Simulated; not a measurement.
**Geometry relaxation, with input and output: GaHBrCl3**

The run: geometry relaxation of GaHBrCl3. Method and program: RKS PBE0-D4/def2-SVP.

The input holds or restrains some coordinates. Forces given for the steps count only the free coordinates. Figures and captions count atoms from 1; the log counts them from 0 in places.

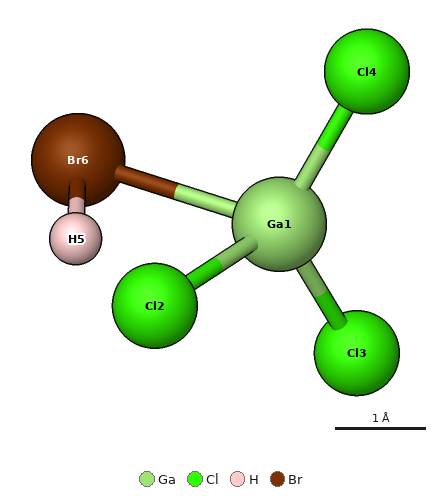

**Figure 1.** The input geometry (ball-and-stick view, seen at a tilt; atoms are numbered from 1 in the order of the input). Sticks mark near contacts.

The input
```yaml
crystal:
  periodic: [false, false, false]
  atoms:
    - {symbol: Ga, position_ang: [-0.511400, -0.455000, -0.022400]}
    - {symbol: Cl, position_ang: [-0.324700, 1.713100, -0.806800]}
    - {symbol: Cl, position_ang: [-0.445300, -1.875800, -1.556500]}
    - {symbol: Cl, position_ang: [-1.740000, -0.598300, 1.664200]}
    - {symbol: H, position_ang: [1.096700, 1.226900, -0.052900]}
    - {symbol: Br, position_ang: [1.924700, -0.010900, 0.774300]}
basis:
  gaussian: {orbitals: def2-SVP}
hamiltonian: {xc: pbe0, dispersion: d4}
relax: {f_tol: 0.04, max_steps: 150, escape_saddle: false, constraints: [{distance: [0, 5]}, {distance: [1, 4]}, {distance: [0, 1]}, {distance: [4, 5]}]}
```

Hardware: 8 threads of Intel Xeon, 31 GiB of memory available, shared host.

Command:
```bash
dft run in.yaml --threads 8 --pin off --events-out ev --progress --plain --max-ram 19148MiB
```

The program's output
```
Functional definition: PBE0
  name "PBE0"
  cite "Adamo & Barone, J. Chem. Phys. 110, 6158 (1999) doi:10.1063/1.478522"
  cite "Perdew, Burke & Ernzerhof, Phys. Rev. Lett. 77, 3865 (1996) doi:10.1103/PhysRevLett.77.3865"
  parent pbe
  parameter a = 0.25
  parameter kappa = 0.804
  parameter beta = 0.06672455060314922
  exchange = (1 - a)*pbe_x(kappa = kappa, mu = beta*pi^2/3) + a*exact_x
  correlation = pbe_c(beta = beta)
1219 factors; integrals over basis functions are off by at most 3.2e-4 eV
mean field evaluation 1: about -159957.8220 eV, gradient 2.5e1 eV
mean field evaluation 2: about -159956.9259 eV, gradient 3.5e1 eV
mean field evaluation 4: about -159958.9954 eV, gradient 4.1e-1 eV
mean field evaluation 8: about -159959.0062 eV, gradient 6.3e-2 eV
mean field evaluation 16: about -159959.0062 eV, gradient 1.9e-5 eV
mean field -159959.00624099 eV, -5878.3850552476 hartree, gradient 1.9e-5 eV, S^2 0.000000; 0 other end points of the search recorded, 0 dependent functions left out
the calculation of the forces begins
reference -159959.00626768 eV, -5878.3850562285 hartree; 59, 59 occupied and 64, 64 virtual orbitals, 1219 factors
relax step   1: F+E_penalty+E_count = -159959.25085814 eV  Δ(F+E_penalty+E_count) = +0.000e0 eV  max|allowed force component| = 5.034e-1 eV/Å  Δτ_max = 0.0000 Å  (26 SCF iters, accepted)
  distance Ga 0 - Br 5 held at 2.601257 Å   reaction = +5.9172e-1 eV/Å
  distance Cl 1 - H 4 held at 1.680813 Å   reaction = +2.1122e-1 eV/Å
  distance Ga 0 - Cl 1 held at 2.313179 Å   reaction = +3.3800e-1 eV/Å
  distance H 4 - Br 5 held at 1.703524 Å   reaction = +6.3240e-1 eV/Å
these checks for a lower state are left out or cut short: starts, cluster_reference, orbital_swaps, neighbouring_geometries, increment
1219 factors; integrals over basis functions are off by at most 3.1e-4 eV
mean field -159959.03277959 eV, -5878.3860305232 hartree, gradient 5.1e-6 eV, S^2 0.000000; 0 other end points of the search recorded, 0 dependent functions left out
the calculation of the forces begins
reference -159959.03280628 eV, -5878.3860315040 hartree; 59, 59 occupied and 64, 64 virtual orbitals, 1219 factors
relax step   2: F+E_penalty+E_count = -159959.27488163 eV  Δ(F+E_penalty+E_count) = -2.402e-2 eV  max|allowed force component| = 7.038e-2 eV/Å  Δτ_max = 0.0583 Å  (29 SCF iters, accepted)
  distance Ga 0 - Br 5 held at 2.601257 Å   reaction = +4.3838e-1 eV/Å
  distance Cl 1 - H 4 held at 1.680813 Å   reaction = +2.5567e-1 eV/Å
  distance Ga 0 - Cl 1 held at 2.313179 Å   reaction = +1.3013e-1 eV/Å
  distance H 4 - Br 5 held at 1.703524 Å   reaction = +6.5929e-1 eV/Å
these checks for a lower state are left out or cut short: starts, cluster_reference, orbital_swaps, neighbouring_geometries, increment
1219 factors; integrals over basis functions are off by at most 3.1e-4 eV
mean field -159959.03310113 eV, -5878.3860423395 hartree, gradient 5.0e-6 eV, S^2 0.000000; 0 other end points of the search recorded, 0 dependent functions left out
the calculation of the forces begins
reference -159959.03312783 eV, -5878.3860433210 hartree; 59, 59 occupied and 64, 64 virtual orbitals, 1219 factors
relax step   3: F+E_penalty+E_count = -159959.27474223 eV  Δ(F+E_penalty+E_count) = +1.394e-4 eV  max|allowed force component| = 6.055e-2 eV/Å  Δτ_max = 0.0284 Å  (28 SCF iters, rejected (line search))
  distance Ga 0 - Br 5 held at 2.601257 Å   reaction = +4.0928e-1 eV/Å
  distance Cl 1 - H 4 held at 1.680813 Å   reaction = +3.2999e-1 eV/Å
  distance Ga 0 - Cl 1 held at 2.313179 Å   reaction = +1.2145e-1 eV/Å
  distance H 4 - Br 5 held at 1.703524 Å   reaction = +6.7015e-1 eV/Å
these checks for a lower state are left out or cut short: starts, cluster_reference, orbital_swaps, neighbouring_geometries, increment
1219 factors; integrals over basis functions are off by at most 3.1e-4 eV
mean field evaluation 32: about -159959.0236 eV, gradient 1.7e-3 eV
mean field -159959.03460453 eV, -5878.3860975887 hartree, gradient 5.1e-6 eV, S^2 0.000000; 0 other end points of the search recorded, 0 dependent functions left out
the calculation of the forces begins
reference -159959.03463123 eV, -5878.3860985700 hartree; 59, 59 occupied and 64, 64 virtual orbitals, 1219 factors
relax step   4: F+E_penalty+E_count = -159959.27654232 eV  Δ(F+E_penalty+E_count) = -1.661e-3 eV  max|allowed force component| = 1.490e-2 eV/Å  Δτ_max = 0.0139 Å  (29 SCF iters, accepted)
```

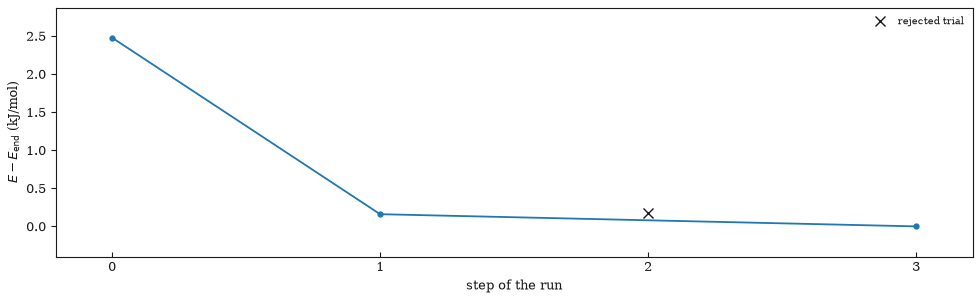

**Figure 2.** Progress of the restrained relaxation, step by step (the first geometry is step 0 here and step 1 in the log).

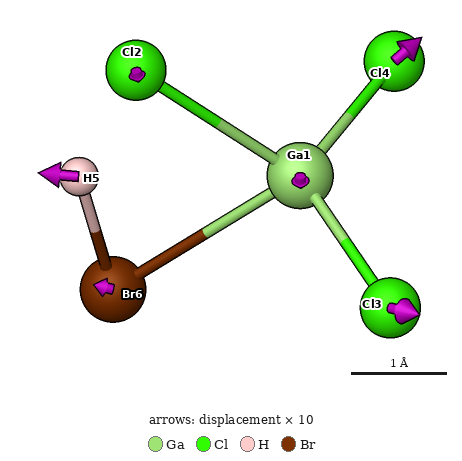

**Figure 3.** The starting structure with the displacements as pink arrows, magnified 10 times (ball-and-stick view, seen at a tilt). The two geometries are laid on each other by the best rigid fit. H5 moves most after the best rigid fit: 0.044 Å. By element the largest moves are H 0.044 Å, Cl 0.043 Å, Br 0.023 Å, Ga 0.019 Å. Distances before and after: Ga1–Cl3 2.092 → 2.126 Å. The energy falls by 2.48 kJ/mol in 3 geometry steps. Largest force component: 0.5 eV/Å at the start, 0.015 eV/Å at the end. The line search rejected the trial step at point 2 (counted from 0) and went back. (Atoms are counted from 1 in the order of the input.)

```
  distance Ga 0 - Br 5 held at 2.601257 Å   reaction = +4.2718e-1 eV/Å
  distance Cl 1 - H 4 held at 1.680813 Å   reaction = +2.8100e-1 eV/Å
  distance Ga 0 - Cl 1 held at 2.313179 Å   reaction = +1.2431e-1 eV/Å
  distance H 4 - Br 5 held at 1.703524 Å   reaction = +6.7131e-1 eV/Å
1219 factors; integrals over basis functions are off by at most 3.1e-4 eV
mean field -159959.03460453 eV, -5878.3860975887 hartree, gradient 5.1e-6 eV, S^2 0.000000; 1 other end points of the search recorded, 0 dependent functions left out
the calculation of the forces begins
reference -159959.03463123 eV, -5878.3860985700 hartree; 59, 59 occupied and 64, 64 virtual orbitals, 1219 factors
Total energy: -159959.27656902 eV, -5878.3949896196 hartree
Atom 0 at    -0.499309    -0.467285    -0.013730 Å, force     0.420518     0.202735     0.086741 eV/Å
Atom 1 at    -0.315397     1.700239    -0.800379 Å, force     0.228118    -0.182423     0.162701 eV/Å
Atom 2 at    -0.467510    -1.899655    -1.584710 Å, force    -0.004993    -0.000110     0.002269 eV/Å
Atom 3 at    -1.776842    -0.604256     1.680294 Å, force    -0.001136    -0.002112    -0.003873 eV/Å
Atom 4 at     1.124342     1.261722    -0.052056 Å, force     0.065601    -0.435157     0.201204 eV/Å
Atom 5 at     1.934716     0.009236     0.770480 Å, force    -0.708108     0.417068    -0.449041 eV/Å
Dipole moment:     0.226477     0.217048     0.004761 e Å
```

Trajectory as extended XYZ (Å, eV, eV/Å), 4 frames, from step=1 to step=4
```
6
Properties=species:S:1:pos:R:3:forces:R:3 step=1 energy=-159959.25086
Ga   -0.5114   -0.4550   -0.0224    0.7276   0.5585   0.0628
Cl   -0.3247    1.7131   -0.8068    0.2395  -0.2399   0.1844
Cl   -0.4453   -1.8758   -1.5565   -0.0122  -0.4180  -0.4882
Cl   -1.7400   -0.5983    1.6642   -0.4096  -0.0283   0.5034
H     1.0967    1.2269   -0.0529    0.1702  -0.3509   0.2172
Br    1.9247   -0.0109    0.7743   -0.7156   0.4785  -0.4796
6
Properties=species:S:1:pos:R:3:forces:R:3 step=2 energy=-159959.27488
Ga   -0.5072   -0.4718   -0.0147    0.4771   0.2489   0.0895
Cl   -0.3129    1.6962   -0.7974    0.1984  -0.1431   0.1347
Cl   -0.4639   -1.9009   -1.5864   -0.0190  -0.0187  -0.0118
Cl   -1.7764   -0.6036    1.6841   -0.0247  -0.0109   0.0070
H     1.1334    1.2722   -0.0534    0.0280  -0.4952   0.2114
Br    1.9269    0.0079    0.7677   -0.6598   0.4191  -0.4307
6
Properties=species:S:1:pos:R:3:forces:R:3 step=3 energy=-159959.27474 accepted=F
Ga   -0.4806   -0.4704   -0.0057    0.3306   0.1824   0.0598
Cl   -0.3207    1.6957   -0.8014    0.2886  -0.2041   0.1967
Cl   -0.4818   -1.8941   -1.5862    0.0329  -0.0013   0.0199
Cl   -1.7855   -0.6021    1.6692    0.0370  -0.0049   0.0104
H     1.1161    1.2525   -0.0503    0.0821  -0.3543   0.1734
Br    1.9524    0.0185    0.7743   -0.7712   0.3821  -0.4602
6
Properties=species:S:1:pos:R:3:forces:R:3 step=4 energy=-159959.27654
Ga   -0.4993   -0.4673   -0.0137    0.4205   0.2027   0.0867
Cl   -0.3154    1.7002   -0.8004    0.2281  -0.1824   0.1627
Cl   -0.4675   -1.8997   -1.5847   -0.0050  -0.0001   0.0023
Cl   -1.7768   -0.6043    1.6803   -0.0011  -0.0021  -0.0039
H     1.1243    1.2617   -0.0521    0.0656  -0.4352   0.2012
Br    1.9347    0.0092    0.7705   -0.7081   0.4171  -0.4490
```

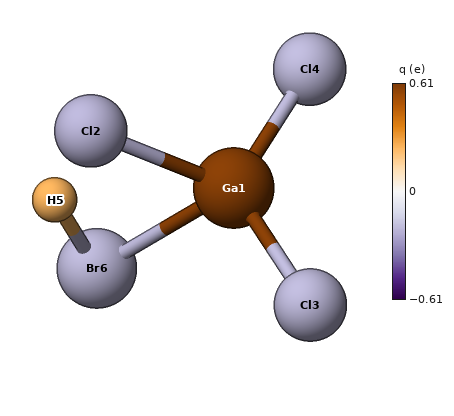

**Figure 4.** Mulliken charges, as the colour of each atom (ball-and-stick view, seen at a tilt; atoms are numbered from 1 in the order of the input). By element: Ga +0.58, Cl −0.22 to −0.21, H +0.25 and Br −0.21 e.

Key numbers

```tsv
quantity	value
outcome	converged under the restraints of the input
total energy	−159959.2766 eV
mean-field energy	−159959.0346 eV
dispersion energy	−0.2419 eV
SCF solution under orbital rotations	stable
largest force (length of the vector) at the end, held atoms and coordinates included	0.936 eV/Å
dipole moment	1.51 D
wall time	5 s (CPU time 32 s)
peak memory	0.4 GiB
```
